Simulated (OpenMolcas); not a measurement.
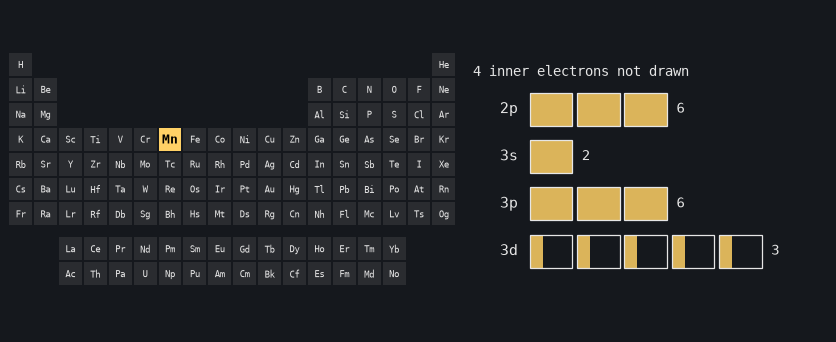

Left, the place of manganese in the periodic table; right, the outer shells of the leading configuration of the lowest level: a box for each of the 2l + 1 orbitals, shaded by the share of the shell that is filled, with the electron count at the right.

Multiconfigurational calculation for Mn⁴⁺

- system: Mn⁴⁺, among 6 point charges of −2 e at 1.7 Å, octahedron (Oh), whose field is part of the energies.
- method: state-averaged SS-CASPT2, IPEA shift 0.25, imaginary shift 0.1 hartree, closed shells 3s 3p correlated, active space 3 electrons in the shell 3d, basis ANO-RCC-VDZP, DKH2 scalar Hamiltonian, spin-orbit coupling by RASSI with atomic mean-field integrals (OpenMolcas)

### Results in brief

| quantity | value |
| --- | --- |
| outcome | converged; degenerate states are split by up to 396 cm⁻¹ |
| energy of the lowest spin-free term | −1168.75815 hartree |
| energy of the lowest spin-orbit level | −1168.75847 hartree |
| CASPT2 correlation energy | −0.2298 hartree |
| largest spread among components of a term | 396.3 cm⁻¹ |
| lowest reference weight | 0.959 |
| hardware | 1 thread of Arm Neoverse V2, 24 GiB of memory available, shared host |
| wall time | 2.5 s |

### Remarks

The components of ²T2, which symmetry makes degenerate, are split by 396 cm⁻¹ in CASPT2, and those of 8 more by over 50 cm⁻¹. This is an artefact; the levels of such states rest on averages and are uncertain by about as much. Limits: point charges lack covalency, field too small at true ligand charges.

### Input
```
&GATEWAY
Coord
1

Mn 0.0 0.0 0.0
Basis=ANO-RCC-VDZP
Group=XYZ
NoMove
AngMom=0.0 0.0 0.0
AMFI
XField
3 Angstrom 0
1.700000 0.000000 0.000000 -2.000000
0.000000 1.700000 0.000000 -2.000000
0.000000 0.000000 1.700000 -2.000000
&SEWARD
&RASSCF
FileOrb=start.orb
Symmetry=1
Spin=4
nActEl=3 0 0
Inactive=3 6
Ras2=5 0
CIRoot=10 10 1
SDav=10
CIMx=300
Iter=120 100
PrWF=0.3
OrbListing=Nothing
MaxOrb=0
>>> COPY $Project.JobIph JOB001
&RASSCF
FileOrb=start.orb
Symmetry=1
Spin=2
nActEl=3 0 0
Inactive=3 6
Ras2=5 0
CIRoot=40 40 1
SDav=40
CIMx=300
Iter=120 100
PrWF=0.3
OrbListing=Nothing
MaxOrb=0
>>> COPY $Project.JobIph JOB002
&RASSI
NrOfJobIphs=2 10 40
1 2 3 4 5 6 7 8 9 10
1 2 3 4 5 6 7 8 9 10 11 12 13 14 15 16 17 18 19 20 21 22 23 24 25 26 27
28 29 30 31 32 33 34 35 36 37 38 39 40
IphNames
JOB001
JOB002
EJob
SpinOrbit
DIPRint=1.0
SOCoupling=1000.0
Subsets=2
Property=9
'ANGMOM' 1 'ANGMOM' 2 'ANGMOM' 3 'MLTPL  1' 1 'MLTPL  1' 2 'MLTPL  1' 3
'AMFI' 1 'AMFI' 2 'AMFI' 3
SOProperty=3
'ANGMOM' 1 'ANGMOM' 2 'ANGMOM' 3
>>> COPY JOB001 $Project.JobIph
&CASPT2
Multistate=10 1 2 3 4 5 6 7 8 9 10
NoMult
Frozen=2 3
IPEA=0.25
Imaginary=0.1
MaxIter=60
WThr=0.0 0.3 0.05
PrWF=0.5
NoMix
>>> COPY JOB002 $Project.JobIph
&CASPT2
Multistate=40 1 2 3 4 5 6 7 8 9 10 11 12 13 14 15 16 17 18 19 20 21 22
23 24 25 26 27 28 29 30 31 32 33 34 35 36 37 38 39 40
NoMult
Frozen=2 3
IPEA=0.25
Imaginary=0.1
MaxIter=60
WThr=0.0 0.3 0.05
PrWF=0.5
NoMix
```

The file start.orb holds starting orbitals from an earlier step. A driver script formed the levels outside the program, from RASSI's spin-orbit matrix and the CASPT2 energies (for multi-state variants, the effective Hamiltonian), averaged over the components of each term or state. The log and the time are those of the CASPT2 step.

Command:
```bash
OMP_NUM_THREADS=1 MOLCAS_MEM=1689 MOLCAS_PROJECT=a pymolcas a.inp > a.log  # once for each step of the input, in one work folder
```

### Log (extracts)
```
--- CASPT2 ---
Orbital specifications:
      -----------------------

      Symmetry species                           1   2
                                                ag  au
      Frozen orbitals                            2   3
      Inactive orbitals                          1   3
      Active orbitals                            5   0
      Secondary orbitals                         7  13
      Deleted orbitals                           0   0
      Number of basis functions                 15  19
Type of calculation                        SS-CASPT2
      Fock operator                              state-specific
      IPEA shift                                 0.25
      Real shift                                 0.00
      Imaginary shift                            0.10
      The input orbitals will be transformed to quasi-canonical
Reference energy:       -1168.5283573698
      E2 (Non-variational):      -0.2297335096
      Shift correction:          -0.0000553442
      E2 (Variational):          -0.2297888538
      Total energy:           -1168.7581462236
      Residual norm:              0.0000001594
      Reference weight:           0.96720
      Contributions to the CASPT2 correlation energy
      Active & Virtual Only:         -0.0123389830
      One Inactive Excited:          -0.1003655673
      Two Inactive Excited:          -0.1170289593
Reference energy:       -1168.5031019866
      E2 (Non-variational):      -0.2291312988
      Shift correction:          -0.0000543720
      E2 (Variational):          -0.2291856708
      Total energy:           -1168.7322876574
      Residual norm:              0.0000002243
      Reference weight:           0.96736
      Contributions to the CASPT2 correlation energy
      Active & Virtual Only:         -0.0118729298
      One Inactive Excited:          -0.1002243126
      Two Inactive Excited:          -0.1170340564
::    CASPT2 Root  1     Total energy:  -1168.75814622
::    CASPT2 Root  2     Total energy:  -1168.73228766
::    CASPT2 Root  3     Total energy:  -1168.73232753
::    CASPT2 Root  4     Total energy:  -1168.73185965
::    CASPT2 Root  5     Total energy:  -1168.71449372
::    CASPT2 Root  6     Total energy:  -1168.71440593
::    CASPT2 Root  7     Total energy:  -1168.71421172
::    CASPT2 Root  8     Total energy:  -1168.64998529
::    CASPT2 Root  9     Total energy:  -1168.64998597
::    CASPT2 Root 10     Total energy:  -1168.65062492
--- CASPT2 ---
Orbital specifications:
      -----------------------

      Symmetry species                           1   2
                                                ag  au
      Frozen orbitals                            2   3
      Inactive orbitals                          1   3
      Active orbitals                            5   0
      Secondary orbitals                         7  13
      Deleted orbitals                           0   0
      Number of basis functions                 15  19
Type of calculation                        SS-CASPT2
      Fock operator                              state-specific
      IPEA shift                                 0.25
      Real shift                                 0.00
      Imaginary shift                            0.10
      The input orbitals will be transformed to quasi-canonical
Reference energy:       -1168.4245795615
      E2 (Non-variational):      -0.2394388097
      Shift correction:          -0.0000656148
      E2 (Variational):          -0.2395044245
      Total energy:           -1168.6640839860
      Residual norm:              0.0000002690
      Reference weight:           0.96460
      Contributions to the CASPT2 correlation energy
      Active & Virtual Only:         -0.0148907488
      One Inactive Excited:          -0.1049968120
      Two Inactive Excited:          -0.1195512489
Reference energy:       -1168.4245795615
      E2 (Non-variational):      -0.2397098128
      Shift correction:          -0.0000658459
      E2 (Variational):          -0.2397756587
      Total energy:           -1168.6643552202
      Residual norm:              0.0000002951
      Reference weight:           0.96452
      Contributions to the CASPT2 correlation energy
      Active & Virtual Only:         -0.0148927595
      One Inactive Excited:          -0.1052638198
      Two Inactive Excited:          -0.1195532334
::    CASPT2 Root  1     Total energy:  -1168.66408399
::    CASPT2 Root  2     Total energy:  -1168.66435522
::    CASPT2 Root  3     Total energy:  -1168.65976512
::    CASPT2 Root  4     Total energy:  -1168.65978909
::    CASPT2 Root  5     Total energy:  -1168.65976350
::    CASPT2 Root  6     Total energy:  -1168.65247216
::    CASPT2 Root  7     Total energy:  -1168.64565976
::    CASPT2 Root  8     Total energy:  -1168.64570188
::    CASPT2 Root  9     Total energy:  -1168.64570099
::    CASPT2 Root 10     Total energy:  -1168.62745715
::    CASPT2 Root 11     Total energy:  -1168.62743657
::    CASPT2 Root 12     Total energy:  -1168.62745403
::    CASPT2 Root 13     Total energy:  -1168.62585606
::    CASPT2 Root 14     Total energy:  -1168.62643733
::    CASPT2 Root 15     Total energy:  -1168.62637184
::    CASPT2 Root 16     Total energy:  -1168.61837565
::    CASPT2 Root 17     Total energy:  -1168.61873307
::    CASPT2 Root 18     Total energy:  -1168.60777143
::    CASPT2 Root 19     Total energy:  -1168.60761812
::    CASPT2 Root 20     Total energy:  -1168.60764222
::    CASPT2 Root 21     Total energy:  -1168.59500550
::    CASPT2 Root 22     Total energy:  -1168.59499301
::    CASPT2 Root 23     Total energy:  -1168.59492151
::    CASPT2 Root 24     Total energy:  -1168.59488901
::    CASPT2 Root 25     Total energy:  -1168.59669457
::    CASPT2 Root 26     Total energy:  -1168.59663797
::    CASPT2 Root 27     Total energy:  -1168.57319147
::    CASPT2 Root 28     Total energy:  -1168.57319674
::    CASPT2 Root 29     Total energy:  -1168.54331578
::    CASPT2 Root 30     Total energy:  -1168.54016039
```

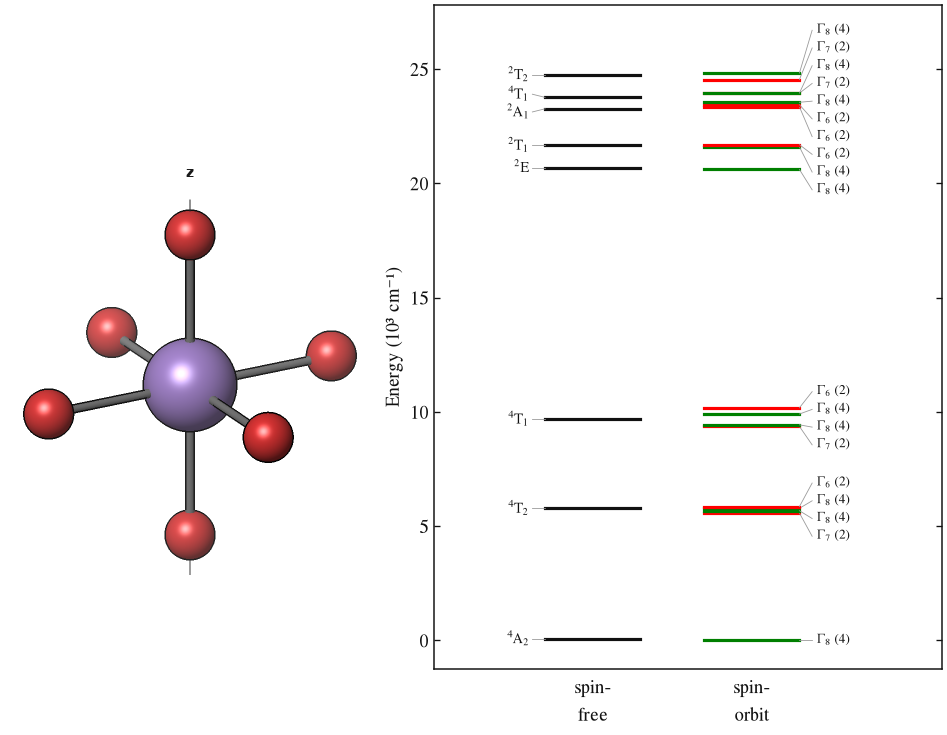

Mn⁴⁺ (3d³) among 6 point charges of −2 e at 1.7 Å, arranged as: octahedron (Oh), with its levels. Labels give the representation in O, Td, D4 or D3 as the site allows (double group for half-integer spin) where it could be assigned and, in brackets, the degeneracy; spin-free states, where drawn, share the zero of the spin-orbit levels. The ground level is Γ₈, 4-fold degenerate, 100 % from states of spin multiplicity 4. The next level lies at 5,570 cm⁻¹ (Γ₇). The lowest spin-free state is ⁴A₂, from the free-ion F term; of the same spin there follow at 5,700 cm⁻¹ (⁴T₂), 9,610 cm⁻¹ (⁴T₁) and 23,700 cm⁻¹ (⁴T₁) above it.
